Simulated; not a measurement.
Zn$_{2}$InGaO$_{5}$: single-point calculation

System: Zn$_{2}$InGaO$_{5}$ (P6₃/mmc, 18 atoms in the cell).
Method: DFT r2SCAN, scalar-relativistic, plane waves, PAW, no spin polarisation.

The structure derives from a Materials Project entry. It belongs to a series of runs on one base structure; here: the database's cell and atoms. Figures and captions count atoms from 1; the log counts them from 0 in places.

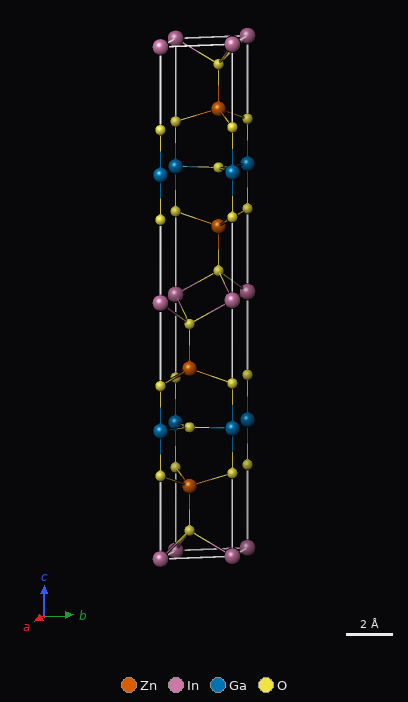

**Figure 1.** The structure (ball-and-stick view of the cell of the calculation, seen slightly off an axis). An atom can appear more than once, as a periodic image.

Input
```yaml
crystal:
  lattice:
    - [3.3461120018, 0.0, 0.0]
    - [-1.6730560009, 2.8978179974, 0.0]
    - [0.0, 0.0, 22.745469]
  atoms:
    - { symbol: Zn, position: [0.33333333, 0.66666667, 0.635433] }
    - { symbol: Zn, position: [0.33333333, 0.66666667, 0.864567] }
    - { symbol: Zn, position: [0.66666667, 0.33333333, 0.135433] }
    - { symbol: Zn, position: [0.66666667, 0.33333333, 0.364567] }
    - { symbol: In, position: [0.0, 0.0, 0.5] }
    - { symbol: In, position: [0.0, 0.0, 0.0] }
    - { symbol: Ga, position: [0.0, 0.0, 0.75] }
    - { symbol: Ga, position: [0.0, 0.0, 0.25] }
    - { symbol: O, position: [0.33333333, 0.66666667, 0.548136] }
    - { symbol: O, position: [0.0, 0.0, 0.662203] }
    - { symbol: O, position: [0.33333333, 0.66666667, 0.75] }
    - { symbol: O, position: [0.0, 0.0, 0.837797] }
    - { symbol: O, position: [0.33333333, 0.66666667, 0.951864] }
    - { symbol: O, position: [0.66666667, 0.33333333, 0.048136] }
    - { symbol: O, position: [0.0, 0.0, 0.162203] }
    - { symbol: O, position: [0.66666667, 0.33333333, 0.25] }
    - { symbol: O, position: [0.0, 0.0, 0.337797] }
    - { symbol: O, position: [0.66666667, 0.33333333, 0.451864] }
basis:
  ecutwfc: 500
kpoints:
  mp_grid: { grid: [12, 12, 2] }
hamiltonian:
  xc: r2scan
scf:
  occupations: { method: gaussian, width: 0.02 }
output:
  forces: true
  stress: true
  eigenvalues: true
  populations: true
```

Run on 4 threads of Intel Xeon @ 2.50GHz (Skylake/Cascade Lake), 192 GiB of memory available, shared host.

Launched with:
```bash
dft run input.yaml --threads 4 --pin off --max-ram 10240MiB --backend cpu --events-out ev --progress --plain --runs-dir out
```

Log
```
Engine: dft, x86_64-unknown-linux-gnu
Pseudopotentials: kind: paw
Pseudopotential: Zn, paw, valence charge 12, recommended cutoff 500 eV (meta_gga), Zn.paw
Pseudopotential: In, paw, valence charge 13, recommended cutoff 500 eV (meta_gga), In.paw
Pseudopotential: Ga, paw, valence charge 13, recommended cutoff 500 eV (meta_gga), Ga.paw
Pseudopotential: O, paw, valence charge 6, recommended cutoff 500 eV (meta_gga), O.paw
Functional definition: r2SCAN
  parameter k0 = 0.174
  parameter k1 = 0.065
  parameter a1 = 4.9479
  exchange = r2scan_x(k0 = k0, k1 = k1, a1 = a1)
  correlation = r2scan_c
Crystal: 18 atoms, lattice volume = 220.550 Å³
Basis set: ecut = 500 eV, 5519 PW (Γ), exchange–correlation on 100×100×720 points (64 copies of the dense FFT grid, shifted against one another)
Bands: 98, of which v1, the nominal top of the filled ones, is band 80 counted from 1 (79 counted from 0)
Symmetry: 24 space group operations
Space group: P63/mmc (ITA 194), of the structure as read, at distance tolerance 6.0e-5 Å
k-points: 38 of 288
Non-local potential: Zn, projectors of the file, l = 0: 2, l = 1: 2, l = 2: 3, l = 3: 1
Non-local potential: In, projectors of the file, l = 0: 2, l = 1: 2, l = 2: 2, l = 3: 2
Non-local potential: Ga, projectors of the file, l = 0: 2, l = 1: 2, l = 2: 3, l = 3: 1
Non-local potential: O, projectors of the file, l = 0: 2, l = 1: 2, l = 2: 1
PAW form: soft (Blöchl's): semilocal exchange-correlation on the pseudo side does not see the compensation charge
PAW frozen core: Zn, regenerated for the run's functional (the file was generated under x = pbe(κ = 0.804, μ = 0.2195149727645171), c = pbe(β = 0.06672455060314922))
PAW frozen core: In, regenerated for the run's functional (the file was generated under x = pbe(κ = 0.804, μ = 0.2195149727645171), c = pbe(β = 0.06672455060314922))
PAW frozen core: Ga, regenerated for the run's functional (the file was generated under x = pbe(κ = 0.804, μ = 0.2195149727645171), c = pbe(β = 0.06672455060314922))
PAW frozen core: O, regenerated for the run's functional (the file was generated under x = pbe(κ = 0.804, μ = 0.2195149727645171), c = pbe(β = 0.06672455060314922))
PAW one-centre angular grid: Zn, 590 points (default); XC on 261 of its mesh's 2673 points in the sphere
PAW one-centre angular grid: In, 590 points (default); XC on 289 of its mesh's 2783 points in the sphere
PAW one-centre angular grid: Ga, 590 points (default); XC on 160 Gauss nodes
PAW one-centre angular grid: O, 302 points (default); XC on 160 Gauss nodes
Initial density: superposition of atomic densities (neutral atoms: chi_scale 0, normalization atom), corrected by the library's trained network
Initial wavefunctions: pseudopotential atomic-orbital guess
Functional: x = r2scan, c = r2scan; τ floored in thin density (d = 2e-4 eV/Å³)
SCF iter   1: F=—  HF=-37799.164772 eV  |F-HF|=—  |Δ(HF+E_count)|=         —  Δρ=1.62e-2  dr2=3.20e-1  dr2_τ=5.01e-1  ethr=1.77e-3  ⟨swp⟩=6.1  Hψ=13686  notcnv=0  defer=16
preconditioner: auto → Resta (q_TF=auto, 2.586 Å⁻¹)  ε∞=5.0  [insulator: Δε(μ)=1.793 eV  Ē_g=15.778 eV  σ=0.020 eV  W_gap=1.00  n_scr=84 (ndim 8)  ℏωp=31.6 eV  f_vac=0.051  D(μ)=0.00/eV (n_scr^D=0)  ε∞_Penn≈5.0]
SCF iter   2: F=—  HF=-37799.356644 eV  |F-HF|=—  |Δ(HF+E_count)|=   1.92e-1  Δρ=5.74e-3  dr2=5.39e-2  dr2_τ=2.90e-3  ethr=2.00e-4  ⟨swp⟩=2.2  Hψ=7234  notcnv=0  defer=428
SCF iter   3: F=—  HF=-37799.349067 eV  |F-HF|=—  |Δ(HF+E_count)|=   7.58e-3  Δρ=4.15e-3  dr2=2.06e-2  dr2_τ=1.03e-3  ethr=3.37e-5  ⟨swp⟩=2.1  Hψ=5421  notcnv=0  defer=428
SCF iter   4: F=—  HF=-37799.345767 eV  |F-HF|=—  |Δ(HF+E_count)|=   3.30e-3  Δρ=5.89e-4  dr2=8.67e-4  dr2_τ=1.44e-4  ethr=1.29e-5  ⟨swp⟩=2.0  Hψ=5270  notcnv=0  defer=428
SCF iter   5: F=—  HF=-37799.345803 eV  |F-HF|=—  |Δ(HF+E_count)|=   3.60e-5  Δρ=2.67e-4  dr2=1.34e-4  dr2_τ=1.19e-5  ethr=5.42e-7  ⟨swp⟩=2.0  Hψ=6128  notcnv=0  defer=428
SCF iter   6: F=—  HF=-37799.345851 eV  |F-HF|=—  |Δ(HF+E_count)|=   4.86e-5  Δρ=1.52e-4  dr2=4.00e-5  dr2_τ=4.00e-6  ethr=8.36e-8  ⟨swp⟩=2.0  Hψ=6336  notcnv=0  defer=428
SCF iter   7: F=—  HF=-37799.345895 eV  |F-HF|=—  |Δ(HF+E_count)|=   4.33e-5  Δρ=3.53e-5  dr2=3.31e-6  dr2_τ=2.26e-7  ethr=2.50e-8  ⟨swp⟩=2.0  Hψ=6475  notcnv=0  defer=428
SCF iter   8: F=—  HF=-37799.345895 eV  |F-HF|=—  |Δ(HF+E_count)|=   5.25e-7  Δρ=1.43e-5  dr2=4.91e-7  dr2_τ=2.51e-8  ethr=2.07e-9  ⟨swp⟩=2.0  Hψ=6330  notcnv=0  defer=428
SCF iter   9: F=-37799.345895 eV  HF=-37799.345895 eV  |F-HF|=2.02e-8  |Δ(HF+E_count)|=   6.04e-8  Δρ=4.66e-6  dr2=5.15e-8  dr2_τ=3.78e-9  ethr=6.25e-11  ⟨swp⟩=10.8  Hψ=18284  notcnv=0
SCF 1 converged in 9 iterations: F = -37799.345895 eV  dr2 = 5.15e-8
  greatest PAW one-centre occupation: 0.997 electrons in one spin orbital (limit 2), on the Ga atom at site 7 (counted from 0), in its partial waves of l = 2
SCF converged after 9 iterations
Free energy (F): -37799.345895 eV
Harris-Foulkes:  -37799.345895 eV  (|F-HF|=2.02e-8)
Internal energy: -37799.345895 eV  (E = F + TS)
E sigma→0 (E₀):  -37799.345895 eV
Fermi energy:    7.834735 eV
--- Per-component energies (eV) ---
  E_band       = -76.707757
  E_kinetic    = 2995.485216
  E_local      = -16310.843304  (includes V_loc(G=0)·N_el)
  E_nonlocal   = 4587.202391
  E_hartree    = 6855.664295
  E_xc         = -1741.146249
  E_vxc        = -1581.628087  (∫ρ·V_xc dr)
  E_paw        = -21430.952048  (= ΣΔE_a)
  E_vpaw       = -3576.401425  (= ΣTr[D̂ρ^β])
  E_aug_tail   = 0.010054  (compensation charges beyond the density's cutoff)
  E_vtau       = 98.148121  (kinetic-family band-sum trace: ∫τ·v_τ [+ j·A + Jᵃ·Aᵃ] dr)
  E_ewald      = -12754.341317
  E_core_change = -0.424932  (= ΣΔE_core)
  E_smearing   = -0.000000  (= −TS)
  E_closure    = -0.000000  (closes the sum)
  Σ components = -37799.345895   (vs F -37799.345895, Δ=0.00e0)
--- Forces (eV/Å), atoms counted from 1 ---
  atom   1  Zn     0.00000000    -0.00000000     0.04855700
  atom   2  Zn     0.00000000    -0.00000000    -0.04855700
  atom   3  Zn    -0.00000000     0.00000000     0.04855700
  atom   4  Zn     0.00000000     0.00000000    -0.04855700
  atom   5  In     0.00000000     0.00000000     0.00000000
  atom   6  In     0.00000000     0.00000000     0.00000000
  atom   7  Ga    -0.00000000     0.00000000    -0.00000000
  atom   8  Ga    -0.00000000    -0.00000000     0.00000000
  atom   9  O     -0.00000000    -0.00000000    -0.12102026
  atom  10  O     -0.00000000    -0.00000000     0.12823344
  atom  11  O      0.00000000     0.00000000    -0.00000000
  atom  12  O      0.00000000    -0.00000000    -0.12823344
  atom  13  O     -0.00000000    -0.00000000     0.12102026
  atom  14  O      0.00000000     0.00000000    -0.12102026
  atom  15  O     -0.00000000     0.00000000     0.12823344
  atom  16  O      0.00000000    -0.00000000     0.00000000
  atom  17  O      0.00000000     0.00000000    -0.12823344
  atom  18  O      0.00000000     0.00000000     0.12102026
  max |Σ_I F_I| component: 4.86e-17 eV/Å
--- Stress (GPa, compression-positive) ---
       -6.913231      -0.000000      -0.000000
        0.000000      -6.913231      -0.000000
       -0.000000      -0.000000      -7.321808
  P = ⅓ Tr σ = -7.0494 GPa (-70.494 kbar)
--- Band table (eV; the first three rows and the last of 38) ---
  k-point 0: bands = ["-12.5558", "-12.5549", "-11.4625", "-11.4478", "-11.0198", "-10.9503", "-10.9339", "-10.8829", "-10.4109", "-10.4057", "-6.8234", "-6.8234", "-6.8234", "-6.8234", "-6.3974", "-6.3974", "-6.3974", "-6.3974", "-6.0020", "-5.9938", "-5.9474", "-5.9474", "-5.9474", "-5.9474", "-5.8644", "-5.8565", "-5.6295", "-5.6295", "-5.6295", "-5.6295", "1.5667", "1.6926", "1.8332", "2.0109", "2.0109", "2.0112", "2.0112", "2.0490", "2.0490", "2.0493", "2.0493", "2.1768", "2.3294", "2.6122", "3.0010", "3.0010", "3.0155", "3.0155", "3.0160", "3.0160", "3.0311", "3.0311", "3.2537", "3.3054", "4.4720", "4.4720", "4.4744", "4.4744", "4.6839", "4.8767", "5.0919", "5.7423", "5.8264", "5.8264", "5.8360", "5.8360", "5.9639", "6.3334", "6.3334", "6.3443", "6.3443", "6.6159", "6.9834", "6.9834", "6.9835", "6.9835", "7.0171", "7.0171", "7.0201", "7.0201", "8.6492", "9.5486", "9.7700", "10.9529", "11.6368", "12.4079", "12.6438", "12.7898", "13.4588", "13.5980", "17.6114", "17.9163", "17.9163", "17.9171", "17.9171", "17.9431", "18.0116", "18.3211"]
  k-point 1: bands = ["-12.5553", "-12.5553", "-11.4553", "-11.4553", "-10.9949", "-10.9949", "-10.8983", "-10.8983", "-10.4083", "-10.4083", "-6.8234", "-6.8234", "-6.8234", "-6.8234", "-6.3974", "-6.3974", "-6.3974", "-6.3974", "-5.9980", "-5.9980", "-5.9474", "-5.9474", "-5.9474", "-5.9474", "-5.8603", "-5.8603", "-5.6295", "-5.6295", "-5.6295", "-5.6295", "1.6102", "1.6102", "1.9877", "1.9877", "2.0111", "2.0111", "2.0111", "2.0111", "2.0491", "2.0491", "2.0491", "2.0491", "2.5052", "2.5052", "3.0052", "3.0052", "3.0052", "3.0052", "3.0265", "3.0265", "3.0265", "3.0265", "3.2817", "3.2817", "4.4732", "4.4732", "4.4732", "4.4732", "4.7475", "4.7475", "5.3662", "5.3662", "5.8312", "5.8312", "5.8312", "5.8312", "6.3389", "6.3389", "6.3389", "6.3389", "6.3638", "6.3638", "6.9835", "6.9835", "6.9835", "6.9835", "7.0186", "7.0186", "7.0186", "7.0186", "8.9659", "8.9659", "10.4347", "10.4347", "12.0522", "12.0522", "12.7518", "12.7518", "13.5332", "13.5332", "17.7176", "17.7176", "17.9167", "17.9167", "17.9167", "17.9167", "18.2266", "18.2266"]
  k-point 2: bands = ["-12.5180", "-12.5172", "-11.4199", "-11.4061", "-10.9975", "-10.9409", "-10.9113", "-10.8732", "-10.4406", "-10.4347", "-6.8106", "-6.8106", "-6.8084", "-6.8084", "-6.4038", "-6.4038", "-6.3983", "-6.3983", "-6.0002", "-5.9946", "-5.9264", "-5.9264", "-5.8993", "-5.8978", "-5.8503", "-5.8438", "-5.6323", "-5.6323", "-5.6249", "-5.6249", "1.5816", "1.7303", "1.8282", "1.9817", "1.9868", "2.0333", "2.0335", "2.0337", "2.0378", "2.0754", "2.0758", "2.2185", "2.2878", "2.4959", "2.9305", "2.9820", "2.9975", "3.0023", "3.0129", "3.0137", "3.0298", "3.0328", "3.2916", "3.3227", "4.1644", "4.3593", "4.3852", "4.3880", "4.6427", "4.8405", "5.0915", "5.3349", "5.7386", "5.7496", "5.7840", "5.8916", "6.0213", "6.2034", "6.2128", "6.3251", "6.3400", "6.5735", "6.6732", "6.8608", "6.9184", "6.9184", "6.9322", "6.9574", "6.9724", "6.9802", "9.1311", "9.8407", "10.0479", "11.1300", "11.7975", "12.5685", "12.7955", "12.9800", "13.7305", "13.8646", "17.1578", "17.2835", "17.9144", "17.9148", "18.1117", "18.1125", "18.3269", "18.3515"]
  k-point 37: bands = ["-11.8576", "-11.8576", "-10.7996", "-10.7996", "-10.7784", "-10.7784", "-10.7782", "-10.7782", "-10.5726", "-10.5726", "-6.5831", "-6.5831", "-6.4817", "-6.4817", "-6.4366", "-6.4366", "-6.3714", "-6.3714", "-6.0370", "-6.0370", "-5.7133", "-5.7133", "-5.7133", "-5.7133", "-5.6292", "-5.6292", "-5.2400", "-5.2400", "-5.2399", "-5.2399", "0.4911", "0.4911", "1.3340", "1.3340", "1.9734", "1.9734", "2.2730", "2.2730", "2.3249", "2.3249", "2.4646", "2.4646", "2.5929", "2.5929", "2.7314", "2.7314", "2.7897", "2.7897", "3.0019", "3.0019", "3.0349", "3.0349", "3.0646", "3.0646", "3.1455", "3.1455", "3.3161", "3.3161", "3.4618", "3.4618", "3.8981", "3.8981", "4.0524", "4.0524", "4.7314", "4.7314", "4.8828", "4.8828", "5.0195", "5.0195", "5.0779", "5.0779", "5.7771", "5.7771", "6.1943", "6.1943", "6.2770", "6.2770", "6.7619", "6.7619", "14.0714", "14.0714", "15.1134", "15.1134", "15.6365", "15.6365", "15.7195", "15.7195", "15.8298", "15.8298", "15.9302", "15.9302", "15.9379", "15.9379", "16.6973", "16.6973", "17.5128", "17.5128"]
--- Löwdin populations: 18 sites ---
  site symbol       q [e]
     0     Zn     10.5022
     1     Zn     10.5022
     2     Zn     10.5022
     3     Zn     10.5022
     4     In     11.8197
     5     In     11.8197
     6     Ga     12.0116
     7     Ga     12.0116
     8      O      6.9035
     9      O      7.0858
    10      O      6.7361
    11      O      7.0858
    12      O      6.9035
    13      O      6.9035
    14      O      7.0858
    15      O      6.7361
    16      O      7.0858
    17      O      6.9035
  spilling = 0.005618 (of n_electrons = 160.000000)
```

File populations.tsv
```
# site	symbol	l	j	q
# orbitals = lowdin
# n_electrons = 160.000000
# spilling = 0.005618
0	Zn	0_4S	-	0.522474
0	Zn	2_3D	-	9.979754
1	Zn	0_4S	-	0.522474
1	Zn	2_3D	-	9.979754
2	Zn	0_4S	-	0.522474
2	Zn	2_3D	-	9.979754
3	Zn	0_4S	-	0.522474
3	Zn	2_3D	-	9.979754
4	In	0_5S	-	0.676213
4	In	1_5P	-	1.151594
4	In	2_4D	-	9.991932
5	In	0_5S	-	0.676213
5	In	1_5P	-	1.151594
5	In	2_4D	-	9.991932
6	Ga	0_4S	-	0.741249
6	Ga	1_4P	-	1.281245
6	Ga	2_3D	-	9.989097
7	Ga	0_4S	-	0.741249
7	Ga	1_4P	-	1.281245
7	Ga	2_3D	-	9.989097
8	O	0_2S	-	1.765257
8	O	1_2P	-	5.138283
9	O	0_2S	-	1.809354
9	O	1_2P	-	5.276463
10	O	0_2S	-	1.677392
10	O	1_2P	-	5.058666
11	O	0_2S	-	1.809354
11	O	1_2P	-	5.276463
12	O	0_2S	-	1.765257
12	O	1_2P	-	5.138283
13	O	0_2S	-	1.765257
13	O	1_2P	-	5.138283
14	O	0_2S	-	1.809354
14	O	1_2P	-	5.276463
15	O	0_2S	-	1.677392
15	O	1_2P	-	5.058666
16	O	0_2S	-	1.809354
16	O	1_2P	-	5.276463
17	O	0_2S	-	1.765257
17	O	1_2P	-	5.138283
```

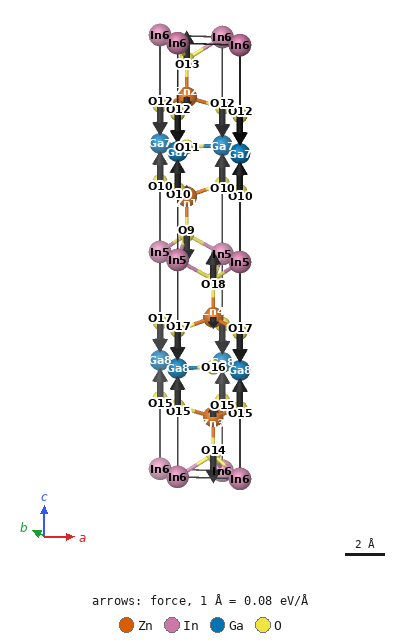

**Figure 2.** Forces on the atoms as black arrows (ball-and-stick view of the cell of the calculation, seen slightly off an axis; atoms are numbered from 1 in the order of the input). The largest act on O10, O12, O15, O17 (0.13 eV/Å); O9, O13, O14, O18 (0.12 eV/Å); all 4 Zn atoms (0.05 eV/Å). The geometry is not a stationary point of this energy.

Results in brief

| quantity | value |
| --- | --- |
| outcome | converged |
| space group (tolerance 0.01 Å) | P6₃/mmc (194) |
| electrons treated | 160 |
| free energy | −37799.3459 eV |
| Fermi energy | 7.835 eV |
| gap on the k-point mesh | 1.63 eV |
| pressure | −7.05 GPa |
| largest force (length of the vector) | 0.128 eV/Å |
| wall time | 42 s (CPU time 2.6 min) |
| peak memory | 1.9 GiB |

Remarks

The cell is under a tension of 7.0 GPa at this level, so it is not at its equilibrium volume.
